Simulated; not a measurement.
**Energy of AlCu3 along a strain of the cell**

System: AlCu3 (Cmmm, 4 atoms in the cell).
Method: DFT PBEsol, scalar-relativistic, plane waves, PAW, PAW set soft_1, no spin polarisation.

The 9 runs differ only in the geometry, by a strain of the cell at fixed fractional positions. Against run 5, the strain is εxx = η, εxy = 0.08 η and εyy = η. The structure derives from a Materials Project entry.

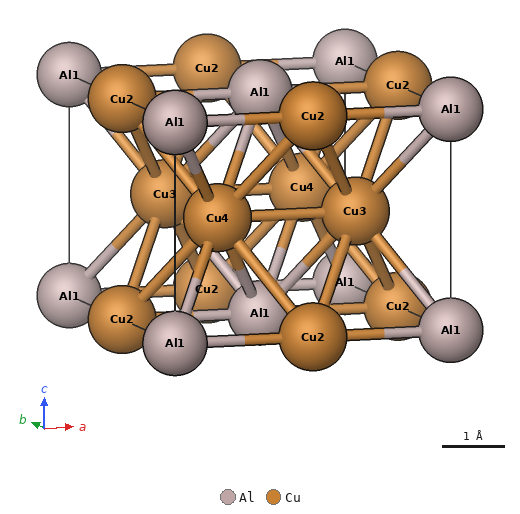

Figure 1. The structure of run 5 (ball-and-stick view of the cell 2 times as large as that of the calculation, set on its symmetry axes, seen slightly off an axis; atoms are numbered from 1 in the order of the input). An atom can appear more than once, as a periodic image.

## Input of run 5
```yaml
crystal:
  lattice:
    - [3.6317788563, -0.2996217556, 0.0]
    - [-0.2996217556, 3.6317788563, 0.0]
    - [0.0, 0.0, 3.6317788563]
  atoms:
    - { symbol: Al, position: [0.0, 0.0, 0.0] }
    - { symbol: Cu, position: [0.5, 0.5, 0.0] }
    - { symbol: Cu, position: [0.5, 0.0, 0.5] }
    - { symbol: Cu, position: [0.0, 0.5, 0.5] }
basis:
  ecutwfc: 520.0
kpoints:
  mp_grid: { grid: [12, 12, 12] }
hamiltonian:
  xc: pbesol
  pseudopotentials: { kind: paw, paw: { folder: soft_1 } }
scf:
  occupations: { method: gaussian, width: 0.15 }
output:
  forces: true
  stress: true
  eigenvalues: true
```

Command:
```bash
dft run input.yaml --threads 2 --pin off --max-ram 4096MiB --backend cpu --events-out ev --progress --plain --runs-dir out
```

Lattice vectors (Å) and fractional positions of run 5:
```
   3.631779   -0.299622    0.000000
  -0.299622    3.631779    0.000000
   0.000000    0.000000    3.631779
Al  0.000000  0.000000  0.000000
Cu  0.500000  0.500000  0.000000
Cu  0.500000 -0.000000  0.500000
Cu -0.000000  0.500000  0.500000
```

Run 2 differs from it as follows:
```diff
-    - [3.6317788563, -0.2996217556, 0.0]
-    - [-0.2996217556, 3.6317788563, 0.0]
+    - [3.4411104663, -0.2996217556, 0.0]
+    - [-0.2996217556, 3.4411104663, 0.0]
```

## Results, with one run withheld

```csv
run,strain parameter η (%),"free energy per atom, from the lowest run given (meV)",pressure (GPa)
1,−7.0480,296.77,41.30
2,−5.2860,?,?
3,−3.5240,103.74,19.84
4,−1.7620,48.28,11.68
5,0.0000,14.84,4.87
6,1.7620,0.00,−0.78
7,3.5240,0.94,−5.47
8,5.2860,15.36,−9.34
9,7.0480,41.06,−12.52
```

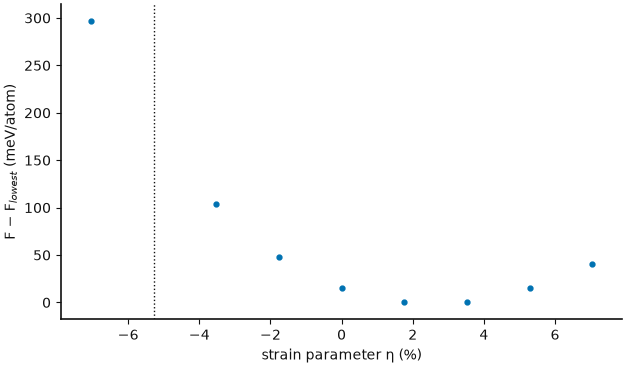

Figure 2. Free energy per atom of the runs given; the dotted line marks run 2.

Fit the runs given and predict run 2.

A cubic polynomial in the coordinate, fitted to the 8 runs given, misses them by at most 0.71 meV per atom. With x = η − 0.6607, it reads F = 6.6853 − 9.4865 x + 2.9209 x² − 0.09432 x³ (meV per atom). At run 2 it gives 186.23 meV per atom, and the run itself gives 185.08. The fit has its minimum at η = 2.4375 %. The fit misses that run by 1.15 meV per atom.

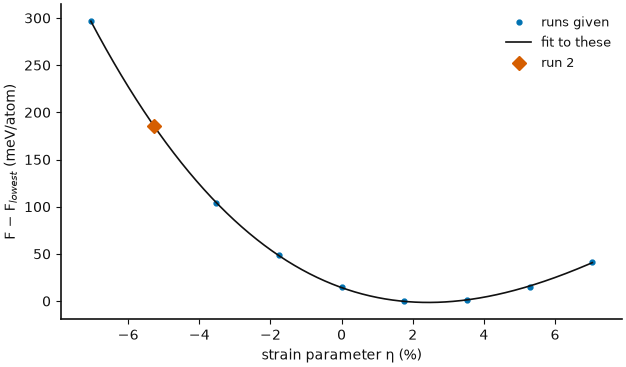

Figure 3. The fit and the withheld run.

## Output, shortened to warnings, some set-up lines, iterations and results (run 2)
```
Warning: [file] the record states the generating functional pbe (its physics header spells it `PBE`), which answers neither for hamiltonian.xc's functional nor for the pbesol family's — results may be inconsistent (PPs are generated against a specific XC)
Warning: [file] the record states the generating functional pbe (its physics header spells it `PBE`), which answers neither for hamiltonian.xc's functional nor for the pbesol family's — results may be inconsistent (PPs are generated against a specific XC)
Basis set: ecut = 520 eV, 1161 PW (Γ), exchange–correlation on 54×54×60 points (8 copies of the dense FFT grid, shifted against one another)
Symmetry: 8 space group operations
k-points: 301 of 1728
Initial density: superposition of atomic densities (chi_scale 0.1, normalization cell, long waves kept (reshape's long-wave potential 0.00 eV rms))
[...]
SCF iter   1: F=—  HF=-20296.058149 eV  |F-HF|=—  |Δ(HF+E_count)|=         —  Δρ=3.49e-1  dr2=3.31e1  ethr=3.10e-3  ⟨swp⟩=5.0  Hψ=37614  notcnv=0  defer=4
SCF iter   2: F=—  HF=-20291.577288 eV  |F-HF|=—  |Δ(HF+E_count)|=    4.48e0  Δρ=9.15e-2  dr2=3.12e0  ethr=3.10e-3  ⟨swp⟩=2.2  Hψ=23772  notcnv=0  defer=373
SCF iter   3: F=—  HF=-20290.736033 eV  |F-HF|=—  |Δ(HF+E_count)|=   8.41e-1  Δρ=5.67e-2  dr2=1.25e0  ethr=3.10e-3  ⟨swp⟩=2.0  Hψ=14491  notcnv=0  defer=397
SCF iter   4: F=—  HF=-20290.518011 eV  |F-HF|=—  |Δ(HF+E_count)|=   2.18e-1  Δρ=1.21e-2  dr2=6.54e-2  ethr=2.08e-3  ⟨swp⟩=2.0  Hψ=16038  notcnv=0  defer=398
SCF iter   5: F=—  HF=-20290.565912 eV  |F-HF|=—  |Δ(HF+E_count)|=   4.79e-2  Δρ=8.74e-3  dr2=1.99e-2  ethr=1.09e-4  ⟨swp⟩=2.0  Hψ=19898  notcnv=0  defer=398
SCF iter   6: F=—  HF=-20290.560675 eV  |F-HF|=—  |Δ(HF+E_count)|=   5.24e-3  Δρ=1.85e-3  dr2=1.38e-3  ethr=3.31e-5  ⟨swp⟩=2.0  Hψ=15410  notcnv=0  defer=398
SCF iter   7: F=—  HF=-20290.562507 eV  |F-HF|=—  |Δ(HF+E_count)|=   1.83e-3  Δρ=8.30e-4  dr2=4.13e-4  ethr=2.31e-6  ⟨swp⟩=2.0  Hψ=18777  notcnv=0  defer=398
SCF iter   8: F=—  HF=-20290.562377 eV  |F-HF|=—  |Δ(HF+E_count)|=   1.29e-4  Δρ=2.37e-4  dr2=2.30e-5  ethr=6.88e-7  ⟨swp⟩=2.0  Hψ=15070  notcnv=0  defer=398
SCF iter   9: F=—  HF=-20290.562371 eV  |F-HF|=—  |Δ(HF+E_count)|=   6.01e-6  Δρ=5.18e-5  dr2=9.34e-7  ethr=3.83e-8  ⟨swp⟩=2.2  Hψ=15342  notcnv=0  defer=398
SCF iter  10: F=-20290.562371 eV  HF=-20290.562371 eV  |F-HF|=3.07e-8  |Δ(HF+E_count)|=   3.56e-7  Δρ=9.99e-6  dr2=3.89e-8  ethr=1.67e-10  ⟨swp⟩=8.5  Hψ=51611  notcnv=0
SCF 1 converged in 10 iterations: F = -20290.562371 eV  dr2 = 3.89e-8
SCF converged after 10 iterations
Free energy (F): -20290.562371 eV
Harris-Foulkes:  -20290.562371 eV  (|F-HF|=3.07e-8)
Internal energy: -20290.549070 eV  (E = F + TS)
E sigma→0 (E₀):  -20290.555721 eV
Entropy (-TS):   -0.013301 eV (-3.325 meV/atom)
Fermi energy:    17.523867 eV
--- Per-component energies (eV) ---
  E_band       = -1057.969040
  E_kinetic    = 825.064200
  E_local      = -14740.353228  (includes V_loc(G=0)·N_el)
  E_nonlocal   = 2677.545849
  E_hartree    = 6351.100206
  E_xc         = -251.165484
  E_vxc        = -306.511087  (∫ρ·V_xc dr)
  E_paw        = -5788.903243  (= ΣΔE_a)
  E_vpaw       = -2215.926272  (= ΣTr[D̂ρ^β])
  E_aug_tail   = 0.001067  (compensation charges beyond the density's cutoff)
  E_ewald      = -9364.476185
  E_core_change = 0.637747  (= ΣΔE_core)
  E_smearing   = -0.013301  (= −TS)
  E_closure    = -0.000000  (closes the sum)
  Σ components = -20290.562371   (vs F -20290.562371, Δ=0.00e0)
--- Forces (eV/Å), atoms counted from 1 ---
  atom   1  Al    -0.00000000     0.00000000     0.00000000
  atom   2  Cu     0.00000000    -0.00000000     0.00000000
  atom   3  Cu     0.00000000     0.00000000     0.00000000
  atom   4  Cu     0.00000000     0.00000000     0.00000000
  max |Σ_I F_I| component: 2.60e-29 eV/Å
--- Stress (GPa, compression-positive) ---
       35.768170      32.561395       0.000000
       32.561395      35.768170       0.000000
        0.000000       0.000000      17.315115
  P = ⅓ Tr σ = 29.6172 GPa (296.172 kbar)
```

The program warns: the PAW datasets were made with another functional.

Run times: 9 timed runs behind this (PBEsol single point; inputs of 4 atoms) took 9.6 to 12 s of wall time each (median 11 s), on 2 threads of Intel Xeon 6975P-C (Granite Rapids). The hosts were shared, and the program was a development build.
